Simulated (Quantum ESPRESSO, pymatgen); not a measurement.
# How much do settings move the PBE cell of SnO (Romarchite)?, part 2 of 2

A determination of SnO (Romarchite) (doi:10.1016/0022-4596(81)90068-2, 1981; from the Crystallography Open Database) has the symmetry P4/nmm by its coordinates and, in the standard setting, a = 3.7986 Å, c = 4.8408 Å; the temperature isn't stated. Of 3 other database entries left by a screen for date, conditions and known doubts (one for each paper, copies merged, outliers from papers on other subjects dropped), 2 agree within 0.3 % on the edges; their volumes differ by +0.1 to +3.8 %. The database also has entries of this formula in Cmc2_1, which weren't examined. The calculations give a static lattice, without the thermal and zero-point expansion that the measured cell holds, so a cell somewhat smaller than measured can be the better one. The base settings aren't converged: a higher cutoff moves the PBE volume by -4.1 %. Before PBE is judged against this, how far do numerical settings move its result?

Plane-wave DFT relaxations.

So far. Step 3 (PBE, cutoff 735 eV): PBE, cutoff 735 eV: volume error +2.8 %, against +7.2 % for PBE; the edges move by 3.06 % at most. Step 4 (PBE, k-mesh 5×5×4): PBE, k-mesh 5×5×4: volume error +7.3 %, against +7.2 % for PBE; the edges move by 0.11 % at most.

### 5. PBE, cutoff 408 eV

Level of this step: DFT, PBE, plane waves, GBRV 1.5 ultrasoft potentials, scalar-relativistic, no spin, cell and ions relaxed at zero pressure, no thermal or zero-point expansion (Quantum ESPRESSO).

This run takes the base input with another plane-wave cutoff, for wavefunctions and density alike. Stress converges more slowly with the basis than energy does, so cells feel a low cutoff first.

Contents of pw.in:

```
&control
  calculation = 'vc-relax'
  pseudo_dir = './'
  outdir = './tmp'
  disk_io = 'none'
  tstress = .true.
  tprnfor = .true.
  forc_conv_thr = 3.89e-04
  etot_conv_thr = 1.0e-4
  nstep = 60
/
&system
  ibrav = 0
  nat = 4
  ntyp = 2
  ecutwfc = 30
  ecutrho = 180
  occupations = 'smearing'
  smearing = 'fd'
  degauss = 0.00367
/
&electrons
  conv_thr = 2.0e-08
  mixing_beta = 0.4
  electron_maxstep = 120
/
&ions
/
&cell
  press_conv_thr = 0.15
/
ATOMIC_SPECIES
  Sn 118.710 sn_pbe_v1.4.uspp.F.UPF
  O 15.999 o_pbe_v1.2.uspp.F.UPF
CELL_PARAMETERS angstrom
  3.79860000 0.00000000 0.00000000
  0.00000000 3.79860000 0.00000000
  0.00000000 0.00000000 4.84080000
ATOMIC_POSITIONS crystal
  Sn 0.50000000 0.00000000 0.23690000
  Sn 0.00000000 0.50000000 0.76310000
  O 0.00000000 0.00000000 0.00000000
  O 0.50000000 0.50000000 0.00000000
K_POINTS automatic
  7 7 6 0 0 0
```

The run is started by

```bash
OMP_NUM_THREADS=1 mpirun -n 4 pw.x -nk 4 -in pw.in > pw.x.log
```

Output:

```text
[banner, memory and clock lines left out]
Program PWSCF v.7.5 starts

          URL

     Message from routine setup:
     using ibrav=0 with symmetry is DISCOURAGED, use correct ibrav instead

     G-vector sticks info

     bravais-lattice index     =            0
     lattice parameter (alat)  =       7.1783  a.u.
     unit-cell volume          =     471.3688 (a.u.)^3
     number of atoms/cell      =            4
[...]
Total force =     0.000548     Total SCF correction =     0.000025

     Computing stress (Cartesian axis) and pressure

          total   stress  (Ry/bohr**3)                   (kbar)     P=      -81.11
[...]
0.00000000  -0.00047304   0.00000000            0.00      -69.59        0.00
   0.00000000   0.00000000  -0.00070800            0.00        0.00     -104.15

     Message from routine punch:
     Nothing written, as per user request (disk_io='none')

     [... timings left out ...]
[key lines of the parts left out:]
!    total energy              =    -383.06607905 Ry
the Fermi energy is    11.8724 ev
convergence has been achieved in  13 iterations
```

The job ended after 57 s (4 MPI ranks of Arm Neoverse V1, shared host; peak memory 0.29 GiB; 3.8 min of CPU time).

Conventional cell: a = 3.7097 Å (-2.34 %), c = 4.5331 Å (-6.36 %); volume 15.596 Å³ an atom.

The last calculation, on a fresh basis, leaves -8.11 GPa. So large a residue means that the walk and the final basis disagree, and the cell can't be trusted at this setting.

PBE, cutoff 408 eV: volume error -10.7 %, against +7.2 % for PBE; the edges move by 9.43 % at most.

It is left out of the comparison.

### 6. PBE, k-mesh 9×9×8

This run takes the base input with another k-mesh, to see whether the cell has converged in Brillouin-zone sampling.

pw.in: that of step 5 with these lines changed.

```diff
@@ -15,4 +15,4 @@
   ntyp = 2
-  ecutwfc = 30
-  ecutrho = 180
+  ecutwfc = 40
+  ecutrho = 240
   occupations = 'smearing'
@@ -44,2 +44,2 @@
 K_POINTS automatic
-  7 7 6 0 0 0
+  9 9 8 0 0 0
```

Output:

```text
[banner, memory and clock lines left out]
Program PWSCF v.7.5 starts

          URL

     Message from routine setup:
     using ibrav=0 with symmetry is DISCOURAGED, use correct ibrav instead

     G-vector sticks info

     bravais-lattice index     =            0
     lattice parameter (alat)  =       7.1783  a.u.
     unit-cell volume          =     471.3688 (a.u.)^3
     number of atoms/cell      =            4
[...]
SCF correction compared to forces is large: reduce conv_thr to get better values

     Computing stress (Cartesian axis) and pressure

          total   stress  (Ry/bohr**3)                   (kbar)     P=        1.36
[...]
0.00000000   0.00000618   0.00000000            0.00        0.91        0.00
   0.00000000   0.00000000   0.00001533            0.00        0.00        2.25

     Message from routine punch:
     Nothing written, as per user request (disk_io='none')

     [... timings left out ...]
[key lines of the parts left out:]
!    total energy              =    -383.15607241 Ry
the Fermi energy is     9.2188 ev
convergence has been achieved in  13 iterations
```

Wall time 3.2 min (4 MPI ranks); peak memory 0.4 GiB.

Conventional cell: a = 3.8677 Å (+1.82 %), c = 5.0043 Å (+3.38 %); volume 18.715 Å³ an atom.

The last calculation, on a fresh basis, leaves +0.14 GPa. That residue limits the comparison, and a cutoff test may show a larger error.

PBE, k-mesh 9×9×8: volume error +7.2 %, against +7.2 % for PBE; the edges move by 0.01 % at most.

### 7. PBE (QE, PseudoDojo)

Quantum ESPRESSO runs PBE again with another set of potentials, PseudoDojo 0.4.1 norm-conserving, and a cutoff of 1143 eV that wasn't tested.

pw.in: that of step 6 with these lines changed.

```diff
@@ -15,4 +15,4 @@
   ntyp = 2
-  ecutwfc = 40
-  ecutrho = 240
+  ecutwfc = 84
+  ecutrho = 336
   occupations = 'smearing'
@@ -32,4 +32,4 @@
 ATOMIC_SPECIES
-  Sn 118.710 sn_pbe_v1.4.uspp.F.UPF
-  O 15.999 o_pbe_v1.2.uspp.F.UPF
+  Sn 118.710 Sn.upf
+  O 15.999 O.upf
 CELL_PARAMETERS angstrom
@@ -44,2 +44,2 @@
 K_POINTS automatic
-  9 9 8 0 0 0
+  7 7 6 0 0 0
```

Output:

```text
[banner, memory and clock lines left out]
Program PWSCF v.7.5 starts

          URL

     Message from routine setup:
     using ibrav=0 with symmetry is DISCOURAGED, use correct ibrav instead

     G-vector sticks info

     bravais-lattice index     =            0
     lattice parameter (alat)  =       7.1783  a.u.
     unit-cell volume          =     471.3688 (a.u.)^3
     number of atoms/cell      =            4
[...]
Total force =     0.000040     Total SCF correction =     0.000004

     Computing stress (Cartesian axis) and pressure

          total   stress  (Ry/bohr**3)                   (kbar)     P=        0.61
[...]
0.00000000   0.00000358   0.00000000            0.00        0.53        0.00
   0.00000000   0.00000000   0.00000525            0.00        0.00        0.77

     Message from routine punch:
     Nothing written, as per user request (disk_io='none')

     [... timings left out ...]
[key lines of the parts left out:]
!    total energy              =    -381.42786811 Ry
the Fermi energy is     9.3093 ev
convergence has been achieved in  13 iterations
```

Wall time 5.3 min (4 MPI ranks); peak memory 0.43 GiB.

Conventional cell: a = 3.8760 Å (+2.04 %), c = 5.0324 Å (+3.96 %); volume 18.900 Å³ an atom.

PBE (QE, PseudoDojo): volume error +8.2 %, against +7.2 % for PBE; the edges move by 0.55 % at most; the base run's own cutoff isn't converged, which accounts for part at most of it.

### 8. Side by side

| run | Δa (%) | Δc (%) | c/a | ΔV (%) | largest atom shift from the start (Å) | wall time |
| --- | --- | --- | --- | --- | --- | --- |
| PBE | +1.82 | +3.39 | 1.2940 | +7.2 | 0.026 | 1.9 min |
| PBE, cutoff 735 eV | +1.27 | +0.23 | 1.2613 | +2.8 | 0.011 | 2.5 min |
| PBE, k-mesh 5×5×4 | +1.82 | +3.50 | 1.2955 | +7.3 | 0.028 | 63 s |
| PBE, k-mesh 9×9×8 | +1.82 | +3.38 | 1.2939 | +7.2 | 0.026 | 3.2 min |
| PBE (QE, PseudoDojo) | +2.04 | +3.96 | 1.2984 | +8.2 | 0.033 | 5.3 min |

The measured c/a is 1.2744. Shifts are changes of fractional coordinates times the final cell. Quantum ESPRESSO times are on 4 MPI ranks of Arm Neoverse V1, shared host.

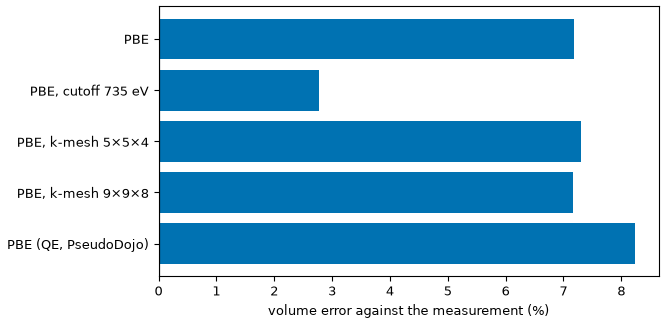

Volume error of each run; bars to the left are cells smaller than measured.

### 9. Outcome

| Quantity | Value |
| --- | --- |
| measured volume | 17.462 Å³ an atom |
| PBE, base settings | 18.718 Å³ an atom (+7.2 %) |
| range over the runs of the table | +2.8 to +8.2 % |

Among the runs of the table, settings and potentials move the PBE volume by 4.4 points at most (PBE, cutoff 735 eV) and single edges by 3.16 %, against a volume error of +7.2 % in the base run. A denser mesh and a higher cutoff move no edge by more than 3.17 %, so the base run isn't converged beyond that, and a plateau wasn't shown. The change in volume isn't small beside the error itself, so the nearness to experiment shouldn't be read finely. With other potentials the volume differs by +1.0 points (PBE (QE, PseudoDojo)); against the run at the higher cutoff the differences are +5.5 points. For PBE (QE, PseudoDojo), the base run's own cutoff isn't converged, which accounts for part at most of it. Thermal and zero-point motion add to the measured volume, from a few tenths of a percent in stiff or open networks to a few percent in soft salts, soft metals and crystals of the lightest elements. A static lattice lacks it, so the fair target lies below the measured volume, by an amount that wasn't calculated. The other entries differ from the reference by up to 3.8 % in volume. The structure is made of layers or chains that weak forces hold together. Along that direction a level without dispersion stops on a nearly flat energy surface, so its cell there is poorly defined and sensitive to settings. The series held 10 more runs that this account leaves out, of which 2 used unsound settings on purpose. Their results may lie outside the ranges given here.

[Logs are printed without paths, hosts, clocks, repeated set-up lines and the standing remarks that a program may print on its own settings, such as how far it seeks lower states.]

[Hosts, paths, dates, database ids (printed as entryN), source tags and the programs' standing remarks are cut or masked in the printed files.]

[Quantum ESPRESSO's closing line is left out.]
